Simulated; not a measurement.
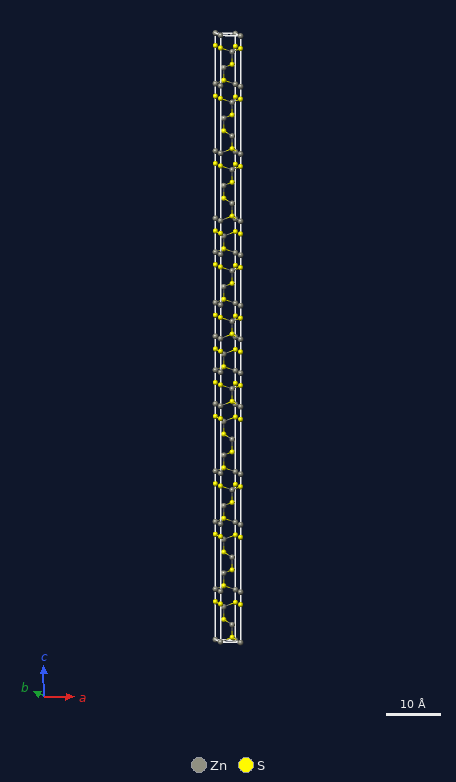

*The structure (ball-and-stick view of the cell 3 times as large as that of the calculation, set on its symmetry axes, seen slightly off an axis).*

Near neighbours in the crystal (not all of them lie inside the picture): Zn has 4 S at 2.36 Å; S has 4 Zn at 2.36 Å.

## Field-gradient calculation, with input and output: ZnS (part 1 of 2)

- system: ZnS (R3m, 24 atoms in the cell)
- method: DFT, PBE, plane-wave PAW, default files, scalar-relativistic, frozen cores, no spin polarisation

The structure derives from a Materials Project entry.

The input
```yaml
crystal:
  lattice:
    - [1.9291601113, 1.1138011096, 37.772712295]
    - [-1.9291601113, 1.1138011096, 37.772712295]
    - [0.0, -2.2276022191, 37.772712295]
  atoms:
    - { symbol: Zn, position: [0.08333854, 0.08333854, 0.08333854] }
    - { symbol: Zn, position: [0.61112492, 0.61112492, 0.61112492] }
    - { symbol: Zn, position: [0.50001107, 0.50001107, 0.50001107] }
    - { symbol: Zn, position: [0.19445376, 0.19445376, 0.19445376] }
    - { symbol: Zn, position: [0.91667137, 0.91667137, 0.91667137] }
    - { symbol: Zn, position: [0.36112728, 0.36112728, 0.36112728] }
    - { symbol: Zn, position: [1.51e-06, 1.51e-06, 1.51e-06] }
    - { symbol: Zn, position: [0.8055495, 0.8055495, 0.8055495] }
    - { symbol: Zn, position: [0.72222096, 0.72222096, 0.72222096] }
    - { symbol: Zn, position: [0.55556323, 0.55556323, 0.55556323] }
    - { symbol: Zn, position: [0.30555417, 0.30555417, 0.30555417] }
    - { symbol: Zn, position: [0.44445299, 0.44445299, 0.44445299] }
    - { symbol: S, position: [0.93751127, 0.93751127, 0.93751127] }
    - { symbol: S, position: [0.10416357, 0.10416357, 0.10416357] }
    - { symbol: S, position: [0.52081595, 0.52081595, 0.52081595] }
    - { symbol: S, position: [0.38193929, 0.38193929, 0.38193929] }
    - { symbol: S, position: [0.21529054, 0.21529054, 0.21529054] }
    - { symbol: S, position: [0.46525487, 0.46525487, 0.46525487] }
    - { symbol: S, position: [0.74304768, 0.74304768, 0.74304768] }
    - { symbol: S, position: [0.02084356, 0.02084356, 0.02084356] }
    - { symbol: S, position: [0.8263923, 0.8263923, 0.8263923] }
    - { symbol: S, position: [0.57636818, 0.57636818, 0.57636818] }
    - { symbol: S, position: [0.63193937, 0.63193937, 0.63193937] }
    - { symbol: S, position: [0.32636613, 0.32636613, 0.32636613] }
kpoints:
  mp_grid: { grid: [8, 8, 8] }
scf:
  occupations: { method: fermi_dirac, width: 0.02 }
hamiltonian:
  xc: pbe
  pseudopotentials: { kind: paw, frozen_core: stored }
output:
  forces: true
  stress: true
  populations: true
  efg: { quadrupole_moments_barn: { Zn: 0.122, S: -0.0694 } }
```

Machine: 1 thread of Intel Xeon @ 2.50GHz (Skylake/Cascade Lake), 64 GiB of memory available, shared host.

Command:
```bash
dft run input.yaml --threads 1 --pin off --max-ram 3072MiB --backend cpu --events-out ev --progress --plain --runs-dir out
```

What the program printed
```
basis.fft_grid_basis auto: the FFT boxes are laid along the combinations [[1, 0, -1], [0, 1, -1], [0, 0, 1]] of the cell's own vectors, 3.858, 3.858 and 37.838 Å long. The dense box has 27×27×256 points. Along the cell's own vectors, as sized, it would have 256×256×256, 89.90 times as many. Of the 6 symmetry operations that the crystal satisfies within crystal.symmetry.tolerance (time reversal apart; of a slab, those that keep its plane) the dense box along the cell's own vectors carries 6, and the one as laid loses 4 of those. basis.fft_grid_basis: typed keeps the cell's own vectors: state it where this run's energies or levels are differenced outside the engine with another run's, or held beside a run that keeps those vectors.
Engine: dft, x86_64-unknown-linux-gnu
Pseudopotentials: kind: paw
Pseudopotential: Zn, paw, valence charge 12, recommended cutoff 420 eV (normal), Zn.paw
Pseudopotential: S, paw, valence charge 6, recommended cutoff 420 eV (normal), S.paw
Functional definition: PBE
  parameter kappa = 0.804
  parameter beta = 0.06672455060314922
  exchange = pbe_x(kappa = kappa, mu = beta*pi^2/3)
  correlation = pbe_c(beta = beta)
Crystal: 24 atoms, lattice volume = 486.974 Å³
Basis set: ecut = 420 eV, 9595 PW (Γ), FFT grids on a1−a3, a2−a3, a3, exchange–correlation on 54×54×512 points (8 copies of the dense FFT grid, shifted against one another)
Bands: 132, of which v1, the nominal top of the filled ones, is band 108 counted from 1 (107 counted from 0)
Symmetry: 6 space group operations
Space group: R3m (ITA 160), of the structure as read, at distance tolerance 7.9e-5 Å
k-points: 65 of 512 (time reversal used)
Non-local potential: Zn, projectors of the file, l = 0: 2, l = 1: 2, l = 2: 3, l = 3: 1
Non-local potential: S, projectors of the file, l = 0: 2, l = 1: 2, l = 2: 2
PAW form: soft (Blöchl's): semilocal exchange-correlation on the pseudo side does not see the compensation charge
PAW one-centre angular grid: Zn, 590 points (default); XC on 64 Gauss nodes
PAW one-centre angular grid: S, 110 points (default); XC on 64 Gauss nodes
Initial density: superposition of atomic densities (neutral atoms: chi_scale 0, normalization atom), corrected by the library's trained network
Initial wavefunctions: pseudopotential atomic-orbital guess
Functional: x = pbe(κ = 0.804, μ = 0.2195149727645171), c = pbe(β = 0.06672455060314922)
SCF iter   1: F=—  HF=-50672.781315 eV  |F-HF|=—  |Δ(HF+E_count)|=         —  Δρ=6.52e-4  dr2=3.93e-3  ethr=1.77e-3  ⟨swp⟩=6.5  Hψ=33825  notcnv=0  defer=329
preconditioner: auto → Resta (q_TF=auto, 2.383 Å⁻¹)  ε∞=6.5  [insulator: Δε(μ)=2.006 eV  Ē_g=10.508 eV  σ=0.020 eV  W_gap=1.00  n_scr=136 (ndim 8)  ℏωp=24.7 eV  f_vac=0.036  D(μ)=0.00/eV (n_scr^D=0)  ε∞_Penn≈6.5]
SCF iter   2: F=—  HF=-50672.785249 eV  |F-HF|=—  |Δ(HF+E_count)|=   3.93e-3  Δρ=4.64e-4  dr2=1.20e-3  ethr=1.82e-6  ⟨swp⟩=2.9  Hψ=20164  notcnv=0  defer=704
SCF iter   3: F=—  HF=-50672.785698 eV  |F-HF|=—  |Δ(HF+E_count)|=   4.49e-4  Δρ=3.33e-4  dr2=3.12e-4  ethr=5.53e-7  ⟨swp⟩=2.0  Hψ=14191  notcnv=0  defer=704
SCF iter   4: F=—  HF=-50672.785512 eV  |F-HF|=—  |Δ(HF+E_count)|=   1.85e-4  Δρ=7.42e-5  dr2=2.95e-5  ethr=1.44e-7  ⟨swp⟩=2.0  Hψ=13626  notcnv=0  defer=704
SCF iter   5: F=—  HF=-50672.785744 eV  |F-HF|=—  |Δ(HF+E_count)|=   2.32e-4  Δρ=3.26e-5  dr2=9.57e-6  ethr=1.36e-8  ⟨swp⟩=2.0  Hψ=9861  notcnv=0  defer=704
SCF iter   6: F=—  HF=-50672.785750 eV  |F-HF|=—  |Δ(HF+E_count)|=   5.93e-6  Δρ=1.16e-5  dr2=1.03e-6  ethr=4.43e-9  ⟨swp⟩=2.4  Hψ=14046  notcnv=0  defer=704
SCF iter   7: F=—  HF=-50672.785751 eV  |F-HF|=—  |Δ(HF+E_count)|=   8.96e-7  Δρ=7.06e-6  dr2=1.57e-7  ethr=4.77e-10  ⟨swp⟩=2.0  Hψ=14201  notcnv=0  defer=704
SCF iter   8: F=-50672.785751 eV  HF=-50672.785751 eV  |F-HF|=1.24e-8  |Δ(HF+E_count)|=   3.82e-8  Δρ=2.20e-6  dr2=2.07e-8  ethr=4.63e-11  ⟨swp⟩=13.4  Hψ=46599  notcnv=0
SCF 1 converged in 8 iterations: F = -50672.785751 eV  dr2 = 2.07e-8
  greatest PAW one-centre occupation: 0.984 electrons in one spin orbital (limit 2), on the Zn atom at site 1 (counted from 0), in its partial waves of l = 2
```

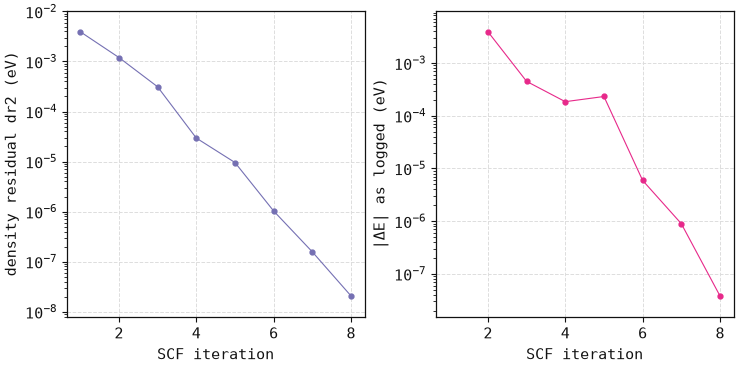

*Convergence of the self-consistent field: density residual dr2 and size of the energy change against the SCF iteration.*

The residual falls at every step.

```
SCF converged after 8 iterations
Free energy (F): -50672.785751 eV
Harris-Foulkes:  -50672.785751 eV  (|F-HF|=1.24e-8)
Internal energy: -50672.785751 eV  (E = F + TS)
E sigma→0 (E₀):  -50672.785751 eV
Fermi energy:    6.454950 eV
--- Per-component energies (eV) ---
  E_band       = 3.344806
  E_kinetic    = 2851.819728
  E_local      = -24723.551356  (includes V_loc(G=0)·N_el)
  E_nonlocal   = 7715.767200
  E_hartree    = 10331.488474
  E_xc         = -2808.257305
  E_vxc        = -1668.542329  (∫ρ·V_xc dr)
  E_paw        = -29146.151806  (= ΣΔE_a)
  E_vpaw       = -4835.121735  (= ΣTr[D̂ρ^β])
  E_aug_tail   = -0.004227  (compensation charges beyond the density's cutoff)
  E_ewald      = -14893.896460
  E_smearing   = -0.000000  (= −TS)
  E_closure    = 0.000000  (closes the sum)
  Σ components = -50672.785751   (vs F -50672.785751, Δ=0.00e0)
--- Forces (eV/Å), atoms counted from 1 ---
  atom   1  Zn     0.00000000    -0.00000000    -0.01343335
  atom   2  Zn    -0.00000000    -0.00000000    -0.00927585
  atom   3  Zn     0.00000000    -0.00000000    -0.01682804
  atom   4  Zn     0.00000000    -0.00000000    -0.01653142
  atom   5  Zn     0.00000000    -0.00000000    -0.01397009
  atom   6  Zn     0.00000000    -0.00000000    -0.01223172
  atom   7  Zn     0.00000000    -0.00000000    -0.01233813
  atom   8  Zn     0.00000000    -0.00000000    -0.00864898
  atom   9  Zn     0.00000000    -0.00000000    -0.00862719
  atom  10  Zn     0.00000000    -0.00000000    -0.01159897
  atom  11  Zn    -0.00000000    -0.00000000    -0.01719522
  atom  12  Zn     0.00000000    -0.00000000    -0.02666948
  atom  13  S      0.00000000     0.00000000     0.02159012
  atom  14  S      0.00000000     0.00000000     0.01080956
  atom  15  S      0.00000000     0.00000000     0.00717957
  atom  16  S      0.00000000     0.00000000     0.01534006
  atom  17  S      0.00000000     0.00000000     0.01952052
  atom  18  S      0.00000000     0.00000000     0.00815617
  atom  19  S      0.00000000     0.00000000     0.01323651
  atom  20  S      0.00000000     0.00000000     0.02180761
  atom  21  S      0.00000000     0.00000000     0.02283519
  atom  22  S      0.00000000     0.00000000     0.00827266
  atom  23  S      0.00000000     0.00000000     0.01294324
  atom  24  S      0.00000000     0.00000000     0.00566809
  max |Σ_I F_I| component: 1.09e-5 eV/Å
--- Stress (GPa, compression-positive) ---
       -0.503965       0.000000       0.000000
        0.000000      -0.503965       0.000000
        0.000000       0.000000      -0.217123
  P = ⅓ Tr σ = -0.4084 GPa (-4.084 kbar)
```

The run behind this (24 atoms in its input) took 8.6 min of wall time on one thread of Intel Xeon Platinum 8259CL (Skylake/Cascade Lake). The machine was shared, so the time is rough. The program was a development build.
